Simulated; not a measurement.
# AsH (triplet): from Hartree-Fock to the top rungs at distance As1–H2 = 3.439 Å, cc-pVTZ, part 2 of 2

Gaussian basis; cc-pVTZ, core rule «outside noble gas», up to 14 orbitals frozen. Earlier steps stand in the parts before.

## 11. CASSCF and NEVPT2, 4 electrons in 4 orbitals

in.yaml

```yaml
crystal:
  periodic: [false, false, false]
  atoms:
    - {symbol: As, position_ang: [0.000000, 0.000000, 0.000000]}
    - {symbol: H, position_ang: [0.000000, 0.000000, 3.439000]}
basis:
  gaussian: {orbitals: cc-pVTZ}
magnetization: {spin_polarized: false, initial_magnetization: 2}
correlation: {method: sc_nevpt2, electrons: outside_noble_gas, active_space: {window: {electrons: 4, orbitals: 4}}}
```

Run with:

```bash
dft run in.yaml --threads 1 --pin off --events-out ev --progress --plain --max-ram 4096MiB --backend cpu
```

Output, shortened:

```text
Functional definition: HF
  name "HF"
  cite "Fock, Z. Phys. 61, 126 (1930) doi:10.1007/BF01340294"
  parent pbe
[...]
351 factors; integrals over basis functions are off by at most 1.4e-3 eV
[...]
mean field -60807.91180971 eV, -2234.6495419240 hartree, gradient 2.8e-6 eV, S^2 2.000000; 18 other end points of the search recorded, 0 dependent functions left out
reference -60807.91180971 eV, -2234.6495419240 hartree; 18, 16 occupied and 39, 41 virtual orbitals, 351 factors
state -60810.29247583 eV, -2234.7370297903 hartree
state -60810.29247583 eV, -2234.7370297903 hartree; corrected -60812.28876933 eV, -2234.8103922229 hartree
Total energy: -60812.28876933 eV, -2234.8103922229 hartree
```

Run time: 3.6 s. Hardware: 1 thread of AMD EPYC 7R13, shared host.

From the report: 10 determinants; active occupations 1.19, 1.00, 1.00, 0.81.

## 12. CASSCF and MRCISD+Q, 6 electrons in 5 orbitals

in.yaml

```yaml
crystal:
  periodic: [false, false, false]
  atoms:
    - {symbol: As, position_ang: [0.000000, 0.000000, 0.000000]}
    - {symbol: H, position_ang: [0.000000, 0.000000, 3.439000]}
basis:
  gaussian: {orbitals: cc-pVTZ}
magnetization: {spin_polarized: false, initial_magnetization: 2}
correlation: {method: fic_mrcisd_q, electrons: outside_noble_gas, active_space: {window: {electrons: 6, orbitals: 5}, shells: [{species: As, l: s, shell: 4}, {species: As, l: p, shell: 4}, {species: H, l: s, shell: 1}]}}
```

The command is unchanged.

Output, shortened:

```text
Functional definition: HF
  name "HF"
  cite "Fock, Z. Phys. 61, 126 (1930) doi:10.1007/BF01340294"
  parent pbe
[...]
529 factors; integrals over basis functions are off by at most 1.4e-7 eV
[...]
mean field -60807.91182488 eV, -2234.6495424814 hartree, gradient 3.4e-6 eV, S^2 2.000000; 18 other end points of the search recorded, 0 dependent functions left out
reference -60807.91182488 eV, -2234.6495424814 hartree; 18, 16 occupied and 39, 41 virtual orbitals, 529 factors
state -60810.29549818 eV, -2234.7371408593 hartree
contracted CI cycle   1: correlation 0.00000000 eV, 0.0000000000 hartree, residual 1.11e1 eV
contracted CI cycle   2: correlation -2.28331099 eV, -0.0839101312 hartree, residual 1.39e0 eV
contracted CI cycle   3: correlation -2.32598057 eV, -0.0854782094 hartree, residual 2.56e-1 eV
contracted CI cycle   4: correlation -2.32711409 eV, -0.0855198656 hartree, residual 6.33e-2 eV
contracted CI cycle   5: correlation -2.32717263 eV, -0.0855220168 hartree, residual 1.52e-2 eV
contracted CI cycle   6: correlation -2.32717653 eV, -0.0855221601 hartree, residual 3.36e-3 eV
contracted CI cycle   7: correlation -2.32717670 eV, -0.0855221663 hartree, residual 7.88e-4 eV
contracted CI cycle   8: correlation -2.32717671 eV, -0.0855221666 hartree, residual 1.87e-4 eV
state -60810.29549818 eV, -2234.7371408593 hartree; corrected -60812.75086354 eV, -2234.8273738720 hartree
Total energy: -60812.75086354 eV, -2234.8273738720 hartree
Checks for a lower state left out: starts, orbital_swaps
```

It took 3.9 s on 1 thread of AMD EPYC 7R13, shared host.

From the report: 24 determinants; active occupations 2.00, 1.19, 1.00, 1.00, 0.81.

## 13. CASSCF and NEVPT2, 6 electrons in 5 orbitals

in.yaml

```yaml
crystal:
  periodic: [false, false, false]
  atoms:
    - {symbol: As, position_ang: [0.000000, 0.000000, 0.000000]}
    - {symbol: H, position_ang: [0.000000, 0.000000, 3.439000]}
basis:
  gaussian: {orbitals: cc-pVTZ}
magnetization: {spin_polarized: false, initial_magnetization: 2}
correlation: {method: sc_nevpt2, electrons: outside_noble_gas, active_space: {window: {electrons: 6, orbitals: 5}, shells: [{species: As, l: s, shell: 4}, {species: As, l: p, shell: 4}, {species: H, l: s, shell: 1}]}}
```

Same command.

Output, shortened:

```text
Functional definition: HF
  name "HF"
  cite "Fock, Z. Phys. 61, 126 (1930) doi:10.1007/BF01340294"
  parent pbe
[...]
529 factors; integrals over basis functions are off by at most 1.4e-7 eV
[...]
mean field -60807.91182488 eV, -2234.6495424814 hartree, gradient 3.4e-6 eV, S^2 2.000000; 18 other end points of the search recorded, 0 dependent functions left out
reference -60807.91182488 eV, -2234.6495424814 hartree; 18, 16 occupied and 39, 41 virtual orbitals, 529 factors
state -60810.29549818 eV, -2234.7371408593 hartree
state -60810.29549818 eV, -2234.7371408593 hartree; corrected -60812.25278163 eV, -2234.8090696996 hartree
Total energy: -60812.25278163 eV, -2234.8090696996 hartree
Checks for a lower state left out: starts, orbital_swaps
```

Run time: 3.5 s. Hardware: 1 thread of AMD EPYC 7R13, shared host.

From the report: 24 determinants; active occupations 2.00, 1.19, 1.00, 1.00, 0.81.

## 14. Full CI

in.yaml

```yaml
crystal:
  periodic: [false, false, false]
  atoms:
    - {symbol: As, position_ang: [0.000000, 0.000000, 0.000000]}
    - {symbol: H, position_ang: [0.000000, 0.000000, 3.439000]}
basis:
  gaussian: {orbitals: cc-pVTZ}
magnetization: {spin_polarized: false, initial_magnetization: 2}
correlation: {method: fci, electrons: outside_noble_gas}
```

Run with:

```bash
dft run in.yaml --threads 2 --pin off --events-out ev --progress --plain --max-ram 24576MiB --backend cuda --devices 0, --max-vram 18GiB
```

Output, shortened:

```text
Functional definition: HF
  name "HF"
  cite "Fock, Z. Phys. 61, 126 (1930) doi:10.1007/BF01340294"
  parent pbe
[...]
529 factors; integrals over basis functions are off by at most 1.4e-7 eV
[...]
mean field -60807.91182488 eV, -2234.6495424814 hartree, gradient 3.4e-6 eV, S^2 2.000000; 18 other end points of the search recorded, 0 dependent functions left out
determinant -60807.91182488 eV, -2234.6495424814 hartree, with singles and doubles -60810.91815402 eV, -2234.7600230395 hartree
determinant -60807.87509694 eV, -2234.6481927543 hartree, with singles and doubles -60810.85006489 eV, -2234.7575208101 hartree
determinant -60807.85127347 eV, -2234.6473172582 hartree, with singles and doubles -60810.80871456 eV, -2234.7560012137 hartree
determinant -60806.86437377 eV, -2234.6110493629 hartree, with singles and doubles -60811.74769999 eV, -2234.7905082916 hartree
[...]
determinant -60807.85127347 eV, -2234.6473172582 hartree, with singles and doubles -60810.83829541 eV, -2234.7570882898 hartree
determinant -60806.86437377 eV, -2234.6110493629 hartree, with singles and doubles -60811.70371457 eV, -2234.7888918572 hartree
determinant -60806.86437377 eV, -2234.6110493629 hartree, with singles and doubles -60812.58889827 eV, -2234.8214217583 hartree
unrestricted determinant -60810.30011408 eV, -2234.7373104905 hartree, S^2 2.9834
14 core orbitals not correlated: weight in the atoms' cores, before any rotation towards them, 1.000 or more for the frozen orbitals, at most 0.000 for the correlated occupied ones
reference -60807.91182488 eV, -2234.6495424814 hartree; 4, 2 occupied and 39, 41 virtual orbitals, 529 factors
state -60812.75072002 eV, -2234.8273685977 hartree
14 core orbitals not correlated: weight in the atoms' cores, before any rotation towards them, 1.000 or more for the frozen orbitals, at most 0.000 for the correlated occupied ones
state -60812.75563010 eV, -2234.8275490400 hartree
Total energy: -60812.75563010 eV, -2234.8275490400 hartree
```

Wall time 48 s (1 × H100 (card shared with other runs) with 2 threads of AMD EPYC 7R13, shared host); peak host memory 0.9 GiB.

From the report: 38,045,928 determinants, symmetry A2.

## 15. Natural occupations

Natural occupations of the FCI state about the gap (report; correlated orbitals 1 to 10): 1.944, 1.199, 0.989, 0.989, 0.790, 0.012, 0.012, 0.012, 0.012, 0.012. The count of effectively unpaired electrons, Σ n²(2 − n)², is 3.85; a single determinant of this spin has 2.

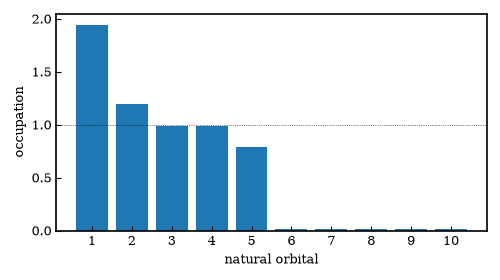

Natural occupations of the FCI state.

## 16. All levels against the top one

The yardstick is full CI for this spin, exact in this basis with these frozen cores. Rows without a time are mean-field rows or come out of runs for another level: lower rungs of the coupled-cluster runs, CASSCF and MRCISD of the multireference runs, or the Hartree-Fock search. The times of RCCSD(T), UCCSD(T) include forces.

Differences are taken before rounding.

```tsv
method	energy from the lowest ROHF (kcal/mol)	from FCI (kcal/mol)	time
UHF	-55.08	+56.63	
RMP2	-58.18	+53.53	
UMP2	-100.24	+11.46	
CISD	-85.00	+26.71	4 s
RCCSD	-107.85	+3.85	
UCCSD	-109.41	+2.29	
RCCSD(T)	-111.55	+0.15	10 s
UCCSD(T)	-111.24	+0.46	7 s
BCCD(T)	-110.80	+0.90	10 s
RCCSDT	-111.12	+0.58	
UCCSDT	-111.83	-0.13	
RCCSDT(Q)	-111.87	-0.16	39 s
UCCSDT(Q)	-111.94	-0.24	19 s
RCCSDTQ	-111.68	+0.02	31 s (GPU)
CASSCF pair	-54.90	+56.80	
NEVPT2 pair	-100.94	+10.77	3.6 s
MRCISD pair	-108.61	+3.09	
MRCISD+Q pair	-111.58	+0.12	3.8 s
CASSCF valence	-54.97	+56.73	
NEVPT2 valence	-100.11	+11.60	3.5 s
MRCISD valence	-108.64	+3.07	
MRCISD+Q valence	-111.59	+0.11	3.9 s
FCI	-111.70	0	48 s (GPU)
```

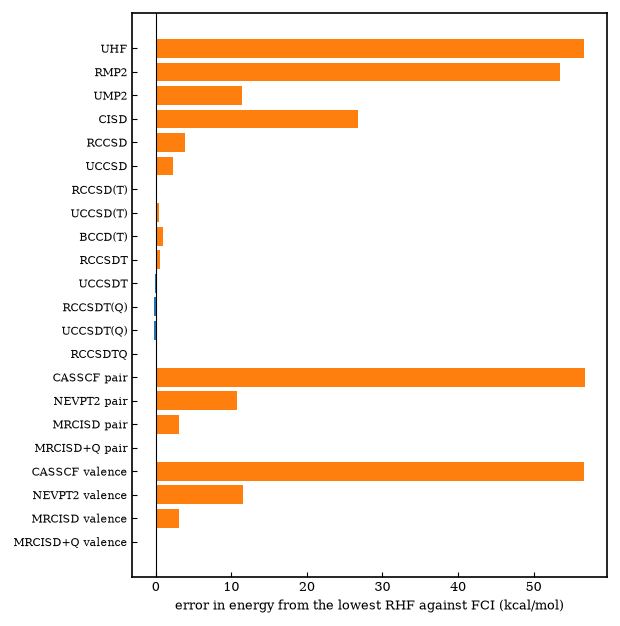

Deviations from FCI, method by method.

Some runs used a GPU and others CPU threads alone; cost is compared among the CPU runs only.

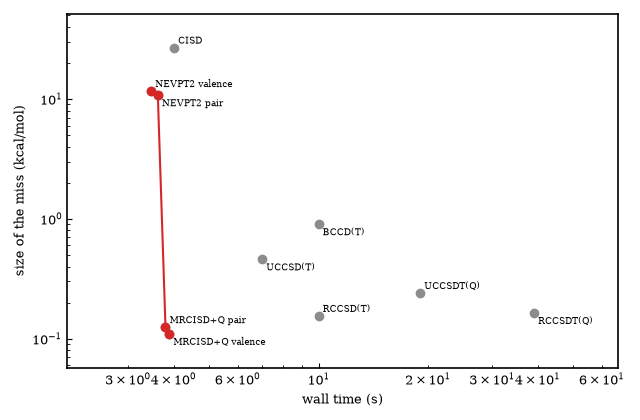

Accuracy for the time spent; red marks the levels that beat every quicker one drawn. Times are from a shared host.

Left out of the table: ROHF (another determinant or state than the rows shown).

The program flags RCCSD(T), BCCD(T), RCCSDT(Q), RCCSDTQ as in doubt (see the logs), so those rows may rest on another solution.

## 17. What came out

What follows sums up all 2 parts.

| quantity | value |
| --- | --- |
| FCI from the ROHF energy | -4.8438 eV |
| RMP2 from FCI | +53.53 kcal/mol |
| UMP2 from FCI | +11.46 kcal/mol |
| RCCSD from FCI | +3.85 kcal/mol |
| RCCSD(T) from FCI | +0.15 kcal/mol |
| UCCSD(T) from FCI | +0.46 kcal/mol |
| RCCSDT(Q) from FCI | -0.16 kcal/mol |
| UCCSDT(Q) from FCI | -0.24 kcal/mol |
| NEVPT2 pair from FCI | +10.77 kcal/mol |
| MRCISD+Q pair from FCI | +0.12 kcal/mol |
| NEVPT2 valence from FCI | +11.60 kcal/mol |
| levels within 1 kcal/mol (43 meV) | RCCSD(T), UCCSD(T), BCCD(T), RCCSDT, UCCSDT, RCCSDT(Q), UCCSDT(Q), RCCSDTQ, MRCISD+Q pair, MRCISD+Q valence |
| T1 diagnostic | 0.336 |
| effectively unpaired electrons | 3.85 |

**Reading.** RCCSD(T) lands +0.15 kcal/mol from the yardstick (0.1 % of the correlation energy). UCCSDT, RCCSDT(Q), UCCSDT(Q) fall below full CI: unrestricted runs freeze a spin-polarised core, another one than full CI's, and coupled cluster isn't variational. The occupations show strong static correlation (3.9 unpaired electrons where one determinant has 2). Coupled cluster on one determinant still stays close here. Of the multireference levels listed MRCISD+Q valence comes nearest in total energy (+0.11 kcal/mol), which doesn't show that its space is the better one. Coupled cluster took another determinant than the lowest Hartree-Fock one. These misses are within one basis, not against nature; the frozen cores of restricted and unrestricted runs differ, which can shift their rows.

Levels on UHF freeze UHF's core orbitals, full CI those of ROHF, so the U rows can settle a little off it for that reason alone.

With open shells the CI space here admits some higher excitations, so it is larger than plain CISD.

MRCISD+Q valence reaches 0.11 kcal/mol from the reference in 3.9 s; the quickest level in the cost chart, NEVPT2 valence, takes 3.5 s and misses by 11.60 kcal/mol.
